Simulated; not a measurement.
## Geometry relaxation, with input and output: Al3Ir (part 1 of 2)

- system: Al3Ir (I4/mmm, 4 atoms in the cell)
- method: DFT PBE, scalar-relativistic, plane waves, PAW, no spin polarisation

The structure was made by swapping elements on the sites of another compound; it need not be a known phase. It belongs to a series of runs on one base structure; here: Ti -> Ir on all its sites, cell and atoms relaxed. Figures and captions count atoms from 1; the log counts them from 0 in places.

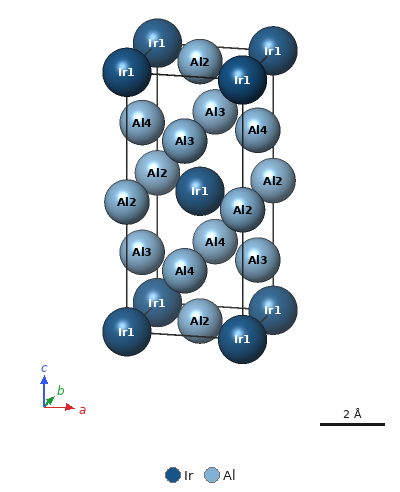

*The input geometry (spheres-only view of the cell 2 times as large as that of the calculation, set on its symmetry axes, seen slightly off an axis; atoms are numbered from 1 in the order of the input).*

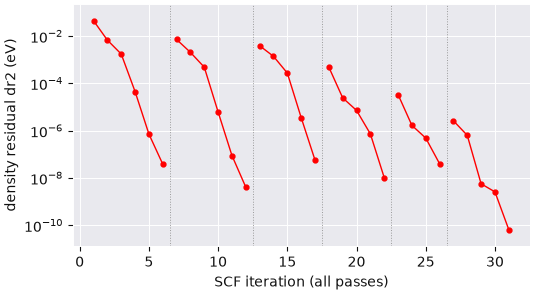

*Convergence of the self-consistent field: density residual dr2 against the SCF iteration. The dotted lines part the SCF passes of the relaxation: geometry steps, rejected trials and re-solves on a re-selected basis.*

The 6 passes take 4 to 6 iterations each, 31 in all.

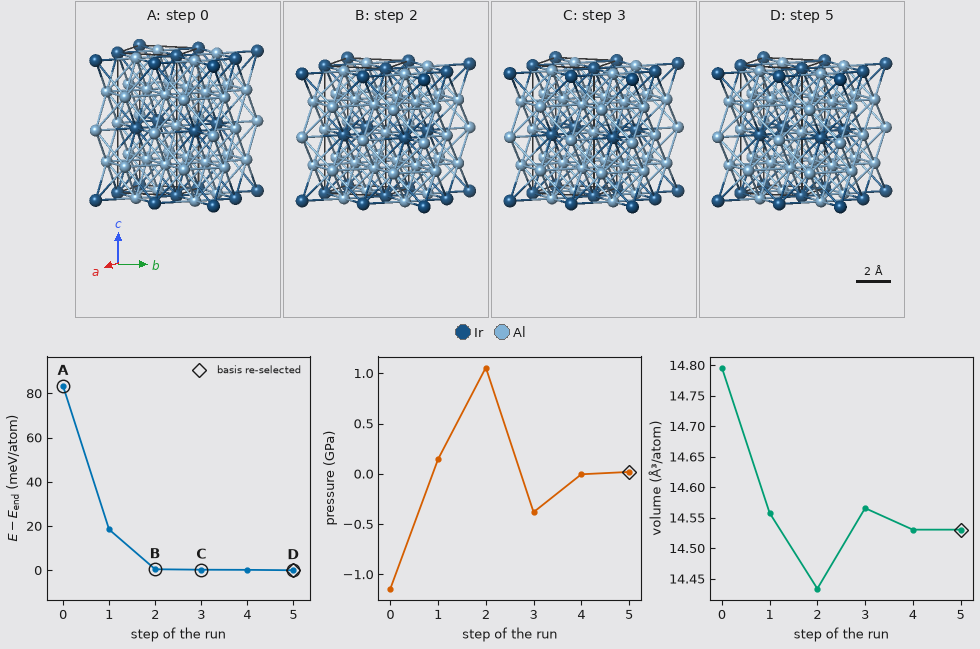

*Frames of the relaxation (ball-and-stick view of the cell 2 times as large as that of the calculation, set on its symmetry axes, repeated 2 × 2 × 1, seen slightly off an axis) above the curves, on which the letters mark them (the first geometry is step 0 here and step 1 in the log).*

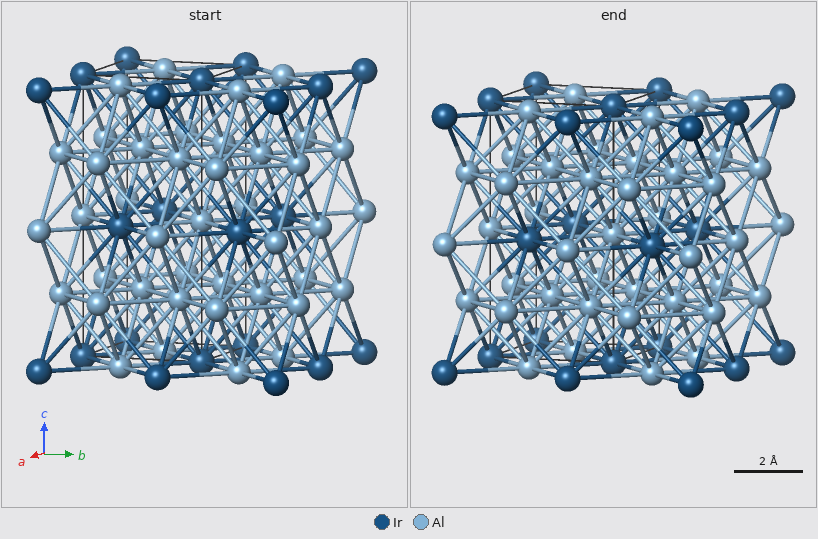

*Before (left) and after (right) the relaxation, at one scale (ball-and-stick view of the cell 2 times as large as that of the calculation, set on its symmetry axes, repeated 2 × 2 × 1, seen slightly off an axis).*

The energy falls by 83.2 meV per atom in 4 geometry steps. All forces vanish by symmetry, so only the cell relaxes. The pressure goes from −1.14 to 0.02 GPa. No atom moves by more than 0.005 Å relative to the cell. The drawn cell changes as follows: a = b 3.751 → 3.894 Å (+3.8 %), c 8.412 → 7.666 Å (−8.9 %); the volume changes by −1.8 %. Among the contacts that change: Ir1–Al2 2.653 → 2.754 Å, Al3–Al4 2.653 → 2.754 Å, Al2–Al3 2.818 → 2.732 Å, Ir1–Al3 2.818 → 2.732 Å. The space group stays I4/mmm (No. 139). A last SCF at the same geometry on a re-selected plane-wave basis shifts the energy by −0.2 meV per atom. (Atoms are counted from 1 in the order of the input.)

The input that produced these results follows, with the program's output.

Input
```yaml
crystal:
  lattice:
    - [-1.875619063, 1.875619063, 4.2058900401]
    - [1.875619063, -1.875619063, 4.2058900401]
    - [1.875619063, 1.875619063, -4.2058900401]
  atoms:
    - { symbol: Ir, position: [0.0, 0.0, 0.0] }
    - { symbol: Al, position: [0.5, 0.5, 0.0] }
    - { symbol: Al, position: [0.75, 0.25, 0.5] }
    - { symbol: Al, position: [0.25, 0.75, 0.5] }
basis:
  ecutwfc: 420
kpoints:
  mp_grid: { grid: [16, 16, 16] }
hamiltonian:
  xc: pbe
scf:
  occupations: { method: gaussian, width: 0.1 }
output:
  forces: true
  stress: true
  eigenvalues: true
relax:
  adjacent_minimum: "off"
  f_tol: 0.01
  max_steps: 60
  cell: { stress_tol: 0.1 }
```

Run as:
```bash
dft run input.yaml --threads 1 --pin off --max-ram 2560MiB --backend cpu --events-out ev --progress --plain --runs-dir out
```

Output
```
Engine: dft, x86_64-unknown-linux-gnu
Pseudopotentials: kind: paw
Pseudopotential: Ir, paw, valence charge 17, recommended cutoff 420 eV (normal), Ir.paw
Pseudopotential: Al, paw, valence charge 3, recommended cutoff 420 eV (normal), Al.paw
Functional definition: PBE
  parameter kappa = 0.804
  parameter beta = 0.06672455060314922
  exchange = pbe_x(kappa = kappa, mu = beta*pi^2/3)
  correlation = pbe_c(beta = beta)
Crystal: 4 atoms, lattice volume = 59.184 Å³
Basis set: ecut = 420 eV, 1179 PW (Γ), exchange–correlation on 72×72×72 points (8 copies of the dense FFT grid, shifted against one another)
Bands: 17, of which v1, the nominal top of the filled ones, is band 13 counted from 1 (12 counted from 0)
Symmetry: 16 space group operations
Space group: I4/mmm (ITA 139), of the structure as read, at distance tolerance 3.9e-5 Å
k-points: 349 of 4096
Non-local potential: Ir, projectors of the file, l = 0: 3, l = 1: 2, l = 2: 2, l = 3: 1
Non-local potential: Al, projectors of the file, l = 0: 2, l = 1: 2, l = 2: 1
PAW form: soft (Blöchl's): semilocal exchange-correlation on the pseudo side does not see the compensation charge
PAW one-centre angular grid: Ir, 590 points (default); XC on 64 Gauss nodes
PAW one-centre angular grid: Al, 110 points (default); XC on 64 Gauss nodes
Initial density: superposition of atomic densities (neutral atoms: chi_scale 0, normalization atom), corrected by the library's trained network
Initial wavefunctions: pseudopotential atomic-orbital guess
Functional: x = pbe(κ = 0.804, μ = 0.2195149727645171), c = pbe(β = 0.06672455060314922)
SCF iter   1: F=—  HF=-13549.388695 eV  |F-HF|=—  |Δ(HF+E_count)|=         —  Δρ=7.10e-3  dr2=4.48e-2  ethr=1.77e-3  ⟨swp⟩=5.6  Hψ=31634  notcnv=0
preconditioner: auto → Kerker (q_TF=auto, 2.379 Å⁻¹)  [metal: Δε(μ)=0.005 eV  Ē_g=6.701 eV  σ=0.100 eV  W_gap=0.03  n_scr=14 (ndim 8)  ℏωp=20.5 eV  f_vac=0.000  D(μ)=1.42/eV (n_scr^D=10)]
SCF iter   2: F=—  HF=-13549.380486 eV  |F-HF|=—  |Δ(HF+E_count)|=   8.21e-3  Δρ=3.06e-3  dr2=6.78e-3  ethr=1.72e-4  ⟨swp⟩=1.1  Hψ=8806  notcnv=0
SCF iter   3: F=—  HF=-13549.378988 eV  |F-HF|=—  |Δ(HF+E_count)|=   1.50e-3  Δρ=1.40e-3  dr2=1.75e-3  ethr=2.61e-5  ⟨swp⟩=1.5  Hψ=7195  notcnv=0
SCF iter   4: F=—  HF=-13549.378490 eV  |F-HF|=—  |Δ(HF+E_count)|=   4.98e-4  Δρ=2.72e-4  dr2=4.53e-5  ethr=6.73e-6  ⟨swp⟩=2.3  Hψ=8615  notcnv=0
SCF iter   5: F=—  HF=-13549.378481 eV  |F-HF|=—  |Δ(HF+E_count)|=   8.74e-6  Δρ=4.34e-5  dr2=7.22e-7  ethr=1.74e-7  ⟨swp⟩=2.4  Hψ=9271  notcnv=0
SCF iter   6: F=-13549.378481 eV  HF=-13549.378481 eV  |F-HF|=2.74e-8  |Δ(HF+E_count)|=   1.72e-7  Δρ=7.82e-6  dr2=3.86e-8  ethr=3.85e-10  ⟨swp⟩=5.2  Hψ=27358  notcnv=0
SCF 1 converged in 6 iterations: F = -13549.378481 eV  dr2 = 3.86e-8
  greatest PAW one-centre occupation: 1.000 electrons in one spin orbital (limit 2), on the Ir atom at site 0 (counted from 0), in its partial waves of l = 0
relax step   1: F+E_penalty+E_count = -13549.37848085 eV  Δ(F+E_penalty+E_count) = +0.000e0 eV  max|allowed force component| = 2.429e-17 eV/Å  Δτ_max = 0.0000 Å  P = -1.142 GPa  Ω = 59.184 Å³  (6 SCF iters, dr2 threshold 1.00e-7 eV, accepted)
Crystal: 4 atoms, lattice volume = 58.232 Å³
Basis set: ecut = 420 eV, 1137 PW (Γ), exchange–correlation on 72×72×72 points (8 copies of the dense FFT grid, shifted against one another)
Initial density: handed on by an earlier stage of this run
Initial wavefunctions: those handed on with the density
iter 1 solved again at ethr=2.84e-5 eV; its pass at ethr=3.10e-3 eV (dr2=7.39e-3 eV) is discarded
SCF iter   1: F=—  HF=-13549.639749 eV  |F-HF|=—  |Δ(HF+E_count)|=         —  Δρ=4.01e-3  dr2=7.22e-3  ethr=2.84e-5  ⟨swp⟩=2.0  Hψ=37991  notcnv=0
preconditioner: auto → Kerker (q_TF=auto, 2.385 Å⁻¹)  [metal: Δε(μ)=0.011 eV  Ē_g=6.896 eV  σ=0.100 eV  W_gap=0.06  n_scr=14 (ndim 8)  ℏωp=20.6 eV  f_vac=0.000  D(μ)=1.50/eV (n_scr^D=10)]
SCF iter   2: F=—  HF=-13549.638625 eV  |F-HF|=—  |Δ(HF+E_count)|=   1.12e-3  Δρ=2.03e-3  dr2=2.06e-3  ethr=2.78e-5  ⟨swp⟩=2.3  Hψ=8271  notcnv=0
SCF iter   3: F=—  HF=-13549.638281 eV  |F-HF|=—  |Δ(HF+E_count)|=   3.43e-4  Δρ=9.36e-4  dr2=4.86e-4  ethr=7.94e-6  ⟨swp⟩=1.0  Hψ=5936  notcnv=0
SCF iter   4: F=—  HF=-13549.638156 eV  |F-HF|=—  |Δ(HF+E_count)|=   1.25e-4  Δρ=1.12e-4  dr2=6.20e-6  ethr=1.87e-6  ⟨swp⟩=2.5  Hψ=8878  notcnv=0
SCF iter   5: F=—  HF=-13549.638142 eV  |F-HF|=—  |Δ(HF+E_count)|=   1.37e-5  Δρ=1.66e-5  dr2=8.88e-8  ethr=1.54e-9  ⟨swp⟩=3.0  Hψ=23832  notcnv=0
SCF iter   6: F=-13549.638142 eV  HF=-13549.638142 eV  |F-HF|=5.31e-10  |Δ(HF+E_count)|=   7.57e-9  Δρ=3.16e-6  dr2=4.09e-9  ethr=3.41e-10  ⟨swp⟩=2.0  Hψ=17793  notcnv=0
SCF 2 converged in 6 iterations: F = -13549.638142 eV  dr2 = 4.09e-9
relax step   2: F+E_penalty+E_count = -13549.63814245 eV  Δ(F+E_penalty+E_count) = -2.597e-1 eV  max|allowed force component| = 2.602e-17 eV/Å  Δτ_max = 0.0000 Å  P = +0.146 GPa  Ω = 58.232 Å³  energy of the carried Pulay correction = +5.773e-4 eV  (6 SCF iters, dr2 threshold 4.00e-7 eV, accepted)
Crystal: 4 atoms, lattice volume = 57.735 Å³
Basis set: ecut = 420 eV, 1129 PW (Γ), exchange–correlation on 72×72×72 points (8 copies of the dense FFT grid, shifted against one another)
iter 1 solved again at ethr=1.51e-5 eV; its pass at ethr=3.10e-3 eV (dr2=3.93e-3 eV) is discarded
SCF iter   1: F=—  HF=-13549.710813 eV  |F-HF|=—  |Δ(HF+E_count)|=         —  Δρ=3.01e-3  dr2=3.92e-3  ethr=1.51e-5  ⟨swp⟩=2.0  Hψ=38382  notcnv=0
preconditioner: auto → Kerker (q_TF=auto, 2.389 Å⁻¹)  [metal: Δε(μ)=0.011 eV  Ē_g=6.996 eV  σ=0.100 eV  W_gap=0.06  n_scr=14 (ndim 8)  ℏωp=20.7 eV  f_vac=0.000  D(μ)=1.26/eV (n_scr^D=10)]
SCF iter   2: F=—  HF=-13549.710369 eV  |F-HF|=—  |Δ(HF+E_count)|=   4.43e-4  Δρ=1.66e-3  dr2=1.40e-3  ethr=1.51e-5  ⟨swp⟩=1.3  Hψ=6534  notcnv=0
SCF iter   3: F=—  HF=-13549.710171 eV  |F-HF|=—  |Δ(HF+E_count)|=   1.99e-4  Δρ=6.67e-4  dr2=2.74e-4  ethr=5.39e-6  ⟨swp⟩=1.6  Hψ=7460  notcnv=0
SCF iter   4: F=—  HF=-13549.710102 eV  |F-HF|=—  |Δ(HF+E_count)|=   6.81e-5  Δρ=1.01e-4  dr2=3.59e-6  ethr=1.06e-6  ⟨swp⟩=2.5  Hψ=9180  notcnv=0
SCF iter   5: F=-13549.710102 eV  HF=-13549.710102 eV  |F-HF|=1.68e-9  |Δ(HF+E_count)|=   4.53e-7  Δρ=1.23e-5  dr2=5.73e-8  ethr=1.54e-9  ⟨swp⟩=5.1  Hψ=26037  notcnv=0
SCF 3 converged in 5 iterations: F = -13549.710102 eV  dr2 = 5.73e-8
relax step   3: F+E_penalty+E_count = -13549.71010202 eV  Δ(F+E_penalty+E_count) = -7.196e-2 eV  max|allowed force component| = 3.123e-17 eV/Å  Δτ_max = 0.0000 Å  P = +1.057 GPa  Ω = 57.735 Å³  energy of the carried Pulay correction = +9.310e-4 eV  (5 SCF iters, dr2 threshold 4.00e-7 eV, accepted)
Crystal: 4 atoms, lattice volume = 58.263 Å³
iter 1 solved again at ethr=1.69e-6 eV; its pass at ethr=3.10e-3 eV (dr2=4.39e-4 eV) is discarded
```

Time and hardware: the PBE cell relaxation behind this (4 atoms in its input) took 2.3 min of wall time on one thread of AMD EPYC 7R43 (Zen 3), with a peak memory of 0.66 GiB. The host was shared, so the time is rough. The program was a development build.
